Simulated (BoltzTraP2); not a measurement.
# GaN: Seebeck coefficient across the gap

GaN in the cubic space group F4̄3m, a = 4.507 Å. Bands from the unnamed code with r²SCAN, interpolated and summed by BoltzTraP2 with a constant relaxation time.

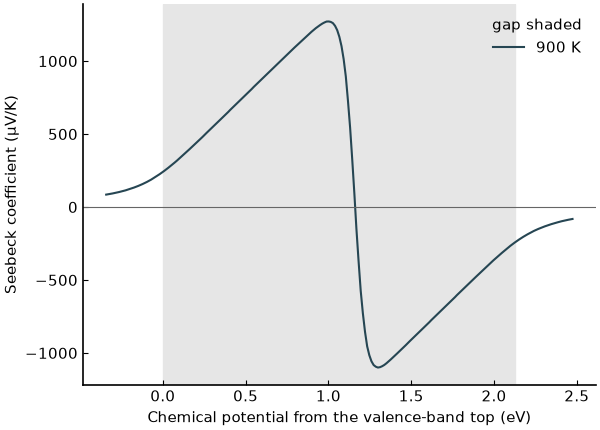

At 900 K S reaches 1272 µV/K on the hole side of the gap and −1100 µV/K on the electron side. It passes through zero at 1.16 eV, where the parts of holes and electrons cancel, close to the middle of the gap. The rule of Goldsmid and Sharp, E_g ≈ 2e|S|T at the largest |S|, gives 2.29 eV; the gap of these bands is 2.13 eV. r²SCAN tends to make gaps too small, and the peaks with them. GaN usually takes another structure.

Values given without a source come from calculations.

Measured cost of this study's runs, whether or not they are used above (r2SCAN, GaN, 2 atoms, dense mesh 22×22×22), all on 4 threads of Arm Neoverse V2, shared host:

| program | run | k-mesh | cutoff | wall time |
| --- | --- | --- | --- | --- |
| unnamed code | SCF, dense-mesh levels and bands, from a saved state | 10×10×10 | 500 eV | 4.4 s |
| BoltzTraP2 | BoltzTraP2 interpolation and integration | – | – | 7.2 s |

Each time is that of one step. Some steps read the files of earlier runs, which need not all be listed here.
